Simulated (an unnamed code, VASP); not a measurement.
# GaN in two plane-wave programs, part 2 of 2

Aim: how closely do two programs agree when they are given the same cell, functional and k mesh? The cell is taken from a series of VASP runs on this material, whose earlier steps may have relaxed, scaled or displaced it; both programs get it as it stands. Other levels of theory on this material are compared in a session of their own. Valence electrons are named where the data sets of a main pair hold unlike numbers.

VASP 6.6.1 and the unnamed code.

So far: Set-up; VASP: band structure, PBEsol, spin-orbit coupling.

### 3. The unnamed code: band structure, PBEsol, spin-orbit coupling

Level of this step: the unnamed code beside VASP: Kohn-Sham DFT, plane waves, PBEsol, spin-orbit coupling (unnamed code).

The unnamed code runs on its fully relativistic PAW (standard-fr) files.

The same cell, functional, mesh and smearing now go to the unnamed code, which takes its cutoff from its data sets.

File input.yaml:

```yaml
crystal:
  lattice:
    - [0.0, 2.253501, 2.253501]
    - [2.253501, 0.0, 2.253501]
    - [2.253501, 2.253501, 0.0]
  atoms:
    - { symbol: Ga, position: [0.0, 0.0, 0.0] }
    - { symbol: "N", position: [0.25, 0.25, 0.25] }
hamiltonian:
  xc: pbesol
  pseudopotentials: { kind: paw_fr }
magnetization:
  noncollinear: true
  spin_orbit: true
kpoints:
  mp_grid: { grid: [10, 10, 10] }
  band_path:
    path:
      - [0.0, 0.0, 0.0]
      - [0.16667, 0.0, 0.16667]
      - [0.33333, 0.0, 0.33333]
      - [0.5, 0.0, 0.5]
      - [0.5, 0.08333, 0.58333]
      - [0.5, 0.18333, 0.68333]
      - [0.5, 0.25, 0.75]
      - [0.45, 0.3, 0.75]
      - [0.40833, 0.34167, 0.75]
      - [0.35, 0.35, 0.7]
      - [0.225, 0.225, 0.45]
      - [0.075, 0.075, 0.15]
      - [0.03333, 0.03333, 0.03333]
      - [0.23333, 0.23333, 0.23333]
      - [0.4, 0.4, 0.4]
      - [0.51667, 0.46667, 0.51667]
      - [0.55833, 0.38333, 0.55833]
      - [0.60833, 0.28333, 0.60833]
      - [0.60833, 0.25, 0.64167]
      - [0.55833, 0.25, 0.69167]
      - [0.51667, 0.25, 0.73333]
      - [0.5, 0.3, 0.7]
      - [0.5, 0.38333, 0.61667]
      - [0.5, 0.48333, 0.51667]
      - [0.475, 0.475, 0.55]
      - [0.425, 0.425, 0.65]
      - [0.38333, 0.38333, 0.73333]
      - [0.59167, 0.18333, 0.59167]
      - [0.55, 0.1, 0.55]
      - [0.5, 0.0, 0.5]
    npoints: 1
scf:
  occupations: { method: gaussian, width: 0.02 }
  n_extra_bands: 14
output:
  forces: true
  stress: true
  eigenvalues: true
```

On the command line:

```console
$ dft run input.yaml --threads 2 --pin off --max-ram 4608MiB --backend cpu --events-out ev --progress --plain --runs-dir out
```

Numbers of over 12 decimals in the logs are rounded to 6 here.

Log:

```text
scf.n_extra_bands = 14 over 18 filled bands (N_el = 18.0): the run solves 32 bands
Engine: dft, x86_64-unknown-linux-gnu
Pseudopotentials: kind: paw_fr
Pseudopotential: Ga, paw_fr, valence charge 13, recommended cutoff 420 eV (normal), Ga.paw#standard-fr
Pseudopotential: N, paw_fr, valence charge 5, recommended cutoff 420 eV (normal), N.paw#standard-fr
Functional definition: PBEsol
  exchange = pbesol_x
  correlation = pbesol_c
non-collinear run that drives no moment, with spin-orbit: no starting moment large enough to seed its density (crystal.atoms[].spin), no starting occupations that ask for one, no magnetisation constraint and no magnetic field, so the semilocal B_xc is pinned to zero
Crystal: 2 atoms, lattice volume = 22.888 Å³
Basis set: ecut = 420 eV, 459 PW (Γ), exchange–correlation on 48×48×48 points (8 copies of the dense FFT grid, shifted against one another)
Bands: 32, of which v1, the nominal top of the filled ones, is band 18 counted from 1 (17 counted from 0)
Symmetry: 24 space group operations + 24 with time reversal
Magnetic group: BNS 216.75 (UNI 1577), of the structure as read, at distance tolerance 2.8e-5 Å
k-points: 47 of 1000 (time reversal used)
Projection manifold: j_resolved (fully-relativistic pseudo-atomic orbitals)
Non-local potential: Ga, projectors of the file, l = 0: 2, l = 1: 4, l = 2: 6, l = 3: 2
Non-local potential: N, projectors of the file, l = 0: 2, l = 1: 4, l = 2: 2
PAW form: soft (Blöchl's): semilocal exchange-correlation on the pseudo side does not see the compensation charge
PAW frozen core: Ga, regenerated for the run's functional, and the local potential with it (the file was generated under x = pbe(κ = 0.804, μ = 0.219515), c = pbe(β = 0.066725))
PAW frozen core: N, regenerated for the run's functional, and the local potential with it (the file was generated under x = pbe(κ = 0.804, μ = 0.219515), c = pbe(β = 0.066725))
PAW one-centre angular grid: Ga, 590 points (default); XC on 64 Gauss nodes
PAW one-centre angular grid: N, 110 points (default); XC on 64 Gauss nodes
Initial density: superposition of atomic densities (chi_scale 0.1, normalization cell, long waves kept (reshape's long-wave potential 0.00 eV rms))
Initial wavefunctions: pseudopotential atomic-orbital guess
Functional: x = pbesol(κ = 0.804, μ = 0.123457), c = pbesol(β = 0.046)
SCF iter   1: F=—  HF=-4123.459360 eV  |F-HF|=—  |Δ(HF+E_count)|=         —  Δρ=9.45e-2  dr2=1.94e0  dr2_m=0.00e0 (ungated)  ethr=3.10e-3  |M|=0.00e0 ∫|m|=0.00e0 μB  |m|>n=0.0e0 m-floor=0.0e0 τ_xc=0.0e0  β_m=0.30  ⟨swp⟩=6.0  Hψ=8968  notcnv=0  defer=107
preconditioner: auto → none  [insulator: Δε(μ)=2.447 eV  Ē_g=23.229 eV  σ=0.020 eV  W_gap=1.00  n_scr=8 (ndim 8)  ℏωp=32.9 eV  f_vac=0.000  D(μ)=0.00/eV (n_scr^D=0)  ε∞_Penn≈3.0]
SCF iter   2: F=—  HF=-4122.958613 eV  |F-HF|=—  |Δ(HF+E_count)|=   5.01e-1  Δρ=4.47e-2  dr2=2.28e-1  dr2_m=0.00e0 (ungated)  ethr=3.10e-3  |M|=0.00e0 ∫|m|=0.00e0 μB  |m|>n=0.0e0 m-floor=0.0e0 τ_xc=0.0e0  β_m=0.36  ⟨swp⟩=2.3  Hψ=2591  notcnv=0  defer=344
SCF iter   3: F=—  HF=-4122.918539 eV  |F-HF|=—  |Δ(HF+E_count)|=   4.01e-2  Δρ=2.24e-2  dr2=4.85e-2  dr2_m=0.00e0 (ungated)  ethr=1.27e-3  |M|=0.00e0 ∫|m|=0.00e0 μB  |m|>n=0.0e0 m-floor=0.0e0 τ_xc=0.0e0  β_m=0.52  ⟨swp⟩=2.0  Hψ=1442  notcnv=0  defer=344
SCF iter   4: F=—  HF=-4122.911570 eV  |F-HF|=—  |Δ(HF+E_count)|=   6.97e-3  Δρ=3.53e-3  dr2=1.32e-3  dr2_m=0.00e0 (ungated)  ethr=2.69e-4  |M|=0.00e0 ∫|m|=0.00e0 μB  |m|>n=0.0e0 m-floor=0.0e0 τ_xc=0.0e0  β_m=0.47  ⟨swp⟩=2.8  Hψ=2044  notcnv=0  defer=344
SCF iter   5: F=—  HF=-4122.910985 eV  |F-HF|=—  |Δ(HF+E_count)|=   5.85e-4  Δρ=5.69e-4  dr2=2.81e-5  dr2_m=0.00e0 (ungated)  ethr=7.31e-6  |M|=0.00e0 ∫|m|=0.00e0 μB  |m|>n=0.0e0 m-floor=0.0e0 τ_xc=0.0e0  β_m=0.74  ⟨swp⟩=2.0  Hψ=2298  notcnv=0  defer=344
SCF iter   6: F=—  HF=-4122.911011 eV  |F-HF|=—  |Δ(HF+E_count)|=   2.67e-5  Δρ=5.44e-5  dr2=3.96e-7  dr2_m=0.00e0 (ungated)  ethr=1.56e-7  |M|=0.00e0 ∫|m|=0.00e0 μB  |m|>n=0.0e0 m-floor=0.0e0 τ_xc=0.0e0  β_m=0.79  ⟨swp⟩=2.0  Hψ=1755  notcnv=0  defer=344
SCF iter   7: F=-4122.911011 eV  HF=-4122.911011 eV  |F-HF|=6.55e-11  |Δ(HF+E_count)|=   4.68e-8  Δρ=5.01e-6  dr2=2.51e-9  dr2_m=0.00e0 (ungated)  ethr=5.56e-10  |M|=0.00e0 ∫|m|=0.00e0 μB  |m|>n=0.0e0 m-floor=0.0e0 τ_xc=0.0e0  ⟨swp⟩=9.0  Hψ=7445  notcnv=0
SCF 1 converged in 7 iterations: F = -4122.911011 eV  dr2 = 2.51e-9
  greatest PAW one-centre occupation: 0.995 electrons in one spin orbital (limit 2), on the Ga atom at site 0 (counted from 0), in its partial waves of l = 2
NSCF: frozen V_eff on 30 k-points
SCF converged after 7 iterations
Magnetization: |M| = 0.0000 μB,  M = (+0.0000, +0.0000, +0.0000) μB
Absolute magnetization: 0.0000 μB (∫|m|)
  site 0: m = (+0.0000, +0.0000, +0.0000) μB, |m| = 0.0000 μB  (R = 0.81 Å)
  site 1: m = (+0.0000, +0.0000, +0.0000) μB, |m| = 0.0000 μB  (R = 0.81 Å)
Free energy (F): -4122.911011 eV
Harris-Foulkes:  -4122.911011 eV  (|F-HF|=6.55e-11)
Internal energy: -4122.911011 eV  (E = F + TS)
E sigma→0 (E₀):  -4122.911011 eV
Fermi energy:    10.343718 eV
--- Per-component energies (eV) ---
  E_band       = -8.213383
  E_kinetic    = 246.441447
  E_local      = -1949.878981  (includes V_loc(G=0)·N_el)
  E_nonlocal   = 475.534606
  E_hartree    = 895.290337
  E_xc         = -127.619242
  E_vxc        = -133.762626  (∫ρ·V_xc dr)
  E_paw        = -2076.138636  (= ΣΔE_a)
  E_vpaw       = -437.129521  (= ΣTr[D̂ρ^β])
  E_aug_tail   = 0.000131  (compensation charges beyond the density's cutoff)
  E_ewald      = -1587.434678
  E_core_change = 0.894004  (= ΣΔE_core)
  E_smearing   = -0.000000  (= −TS)
  E_closure    = -0.000000  (closes the sum)
  Σ components = -4122.911011   (vs F -4122.911011, Δ=0.00e0)
--- Forces (eV/Å), atoms counted from 1 ---
  atom   1  Ga     0.00000000    -0.00000000    -0.00000000
  atom   2  N     -0.00000000     0.00000000     0.00000000
  max |Σ_I F_I| component: 9.25e-18 eV/Å
--- Stress (GPa, compression-positive) ---
       -1.130372      -0.000000      -0.000000
       -0.000000      -1.130372       0.000000
       -0.000000       0.000000      -1.130372
  P = ⅓ Tr σ = -1.1304 GPa (-11.304 kbar)
--- Band table (eV; the first three rows and the last of 47) ---
  k-point 0: bands = [... 14 lower, 9.5131, 9.5131, 9.5131, 9.5131, 11.1741, 11.1741, 19.4915, 19.4915, ... 10 higher]
  k-point 1: bands = [... 14 lower, 9.3967, 9.3967, 9.4036, 9.4104, 12.0395, 12.0395, 19.1767, 19.1767, ... 10 higher]
  k-point 2: bands = [... 14 lower, 9.1281, 9.1281, 9.1384, 9.1491, 13.1108, 13.1108, 18.4224, 18.4224, ... 10 higher]
  k-point 46: bands = [... 14 lower, 5.8344, 5.8644, 5.9035, 5.9249, 15.2255, 15.2302, 17.6539, 17.6618, ... 10 higher]
```

The job ended after 3 s (2 threads of AMD EPYC 9R14 (Zen 4), shared host; peak memory 0.47 GiB; 5.7 s of CPU time).

Reading the cycles: dr2 is the Hartree energy of the density residual (eV), the measure of convergence; HF is the Harris–Foulkes estimate of the energy, which meets the free energy F at convergence.

### 4. Comparison

Known differences besides the potentials themselves: spin-orbit coupling enters by fully relativistic files in the unnamed code and inside the spheres in VASP; the cutoff is 420 eV in the unnamed code and 520 eV in VASP; the unnamed code makes its cores anew for this functional, VASP keeps those of its PBE data sets. Total energies have different zeros and are not compared.

Compared:

```
                                        quantity  unnamed  VASP  difference
                                  pressure (GPa)   -1.13  -1.52       +0.39
pressure without the unnamed code's Pulay correction (GPa)   -1.65  -1.52       -0.13
                   gap over the path points (eV)   1.661  1.679      -0.018
```

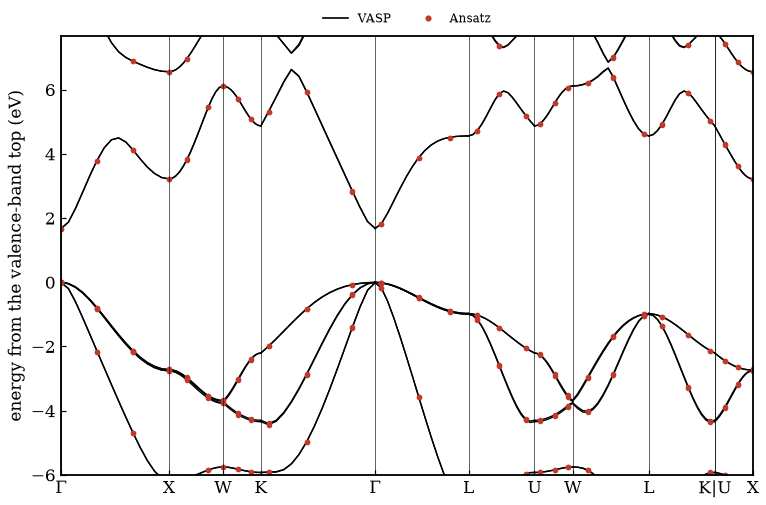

Bands from VASP (lines) and levels from the unnamed code (dots). Dots without a line are higher empty bands that the VASP plot leaves out.

Levels at points of the path, from each program's valence-band top (eV; 6 filled, then empty):

```
k (reciprocal lattice)                                                  unnamed                                                     VASP
     0.000 0.000 0.000      -0.01 -0.01 0.00 0.00 0.00 0.00 1.66 1.66 9.98 9.98      -0.01 -0.01 0.00 0.00 0.00 0.00 1.68 1.68 9.98 9.98
     0.167 0.000 0.167  -2.15 -2.15 -0.82 -0.82 -0.79 -0.79 3.79 3.79 8.34 8.34  -2.15 -2.15 -0.82 -0.82 -0.79 -0.79 3.80 3.80 8.34 8.34
     0.333 0.000 0.333  -4.69 -4.69 -2.17 -2.17 -2.13 -2.13 4.12 4.12 6.88 6.88  -4.69 -4.69 -2.17 -2.17 -2.13 -2.13 4.12 4.12 6.89 6.89
     0.500 0.000 0.500  -6.18 -6.18 -2.76 -2.76 -2.71 -2.71 3.22 3.22 6.56 6.56  -6.18 -6.18 -2.76 -2.76 -2.72 -2.72 3.22 3.22 6.56 6.56
     0.500 0.083 0.583  -6.10 -6.09 -3.04 -3.00 -2.98 -2.96 3.81 3.83 6.96 6.96  -6.10 -6.09 -3.04 -3.00 -2.98 -2.96 3.81 3.83 6.97 6.97
     0.500 0.183 0.683  -5.84 -5.84 -3.61 -3.57 -3.54 -3.53 5.46 5.47 8.00 8.01  -5.85 -5.84 -3.61 -3.57 -3.54 -3.53 5.46 5.47 8.01 8.02
     0.500 0.250 0.750  -5.75 -5.74 -3.77 -3.75 -3.70 -3.67 6.11 6.11 8.34 8.35  -5.75 -5.75 -3.77 -3.75 -3.71 -3.67 6.11 6.12 8.35 8.36
     0.450 0.300 0.750  -5.82 -5.81 -4.12 -4.07 -3.05 -3.00 5.71 5.71 8.07 8.07  -5.82 -5.82 -4.12 -4.07 -3.05 -3.01 5.71 5.72 8.07 8.08
     0.408 0.342 0.750  -5.90 -5.89 -4.30 -4.25 -2.41 -2.39 5.08 5.09 7.84 7.85  -5.90 -5.90 -4.30 -4.25 -2.41 -2.39 5.09 5.10 7.85 7.86
     0.350 0.350 0.700  -5.91 -5.90 -4.44 -4.39 -1.99 -1.99 5.31 5.31 7.85 7.86  -5.92 -5.91 -4.44 -4.40 -1.99 -1.99 5.31 5.32 7.86 7.86
```

Among the levels compared at these points, filled levels agree within 6 meV and empty ones within 18 meV. The unnamed code's pressure holds a Pulay correction of 0.52 GPa; VASP's holds none.

### 5. What came out

```json
{"largest difference of a filled level at the path points (band structure, PBEsol, spin-orbit coupling)": "6 meV"}
```

The largest difference of a filled level at the path points is 6 meV (band structure, PBEsol, spin-orbit coupling), within the 80 meV picked in this series as the mark of a large difference. 4 further runs of this series are not shown here. Such differences can come from data sets, numerical settings and the points named under the comparisons, not from the functional's error against experiment.

[Lines on the potential files, build, host, timing and source positions are cut from VASP's logs without a mark.]

[Logs are printed without paths, hosts, clocks, repeated set-up lines and the standing remarks that a program may print on its own settings, such as how far it seeks lower states.]

[Hosts, paths, dates, database ids (printed as entryN), source tags and the programs' standing remarks are cut or masked in the printed files.]
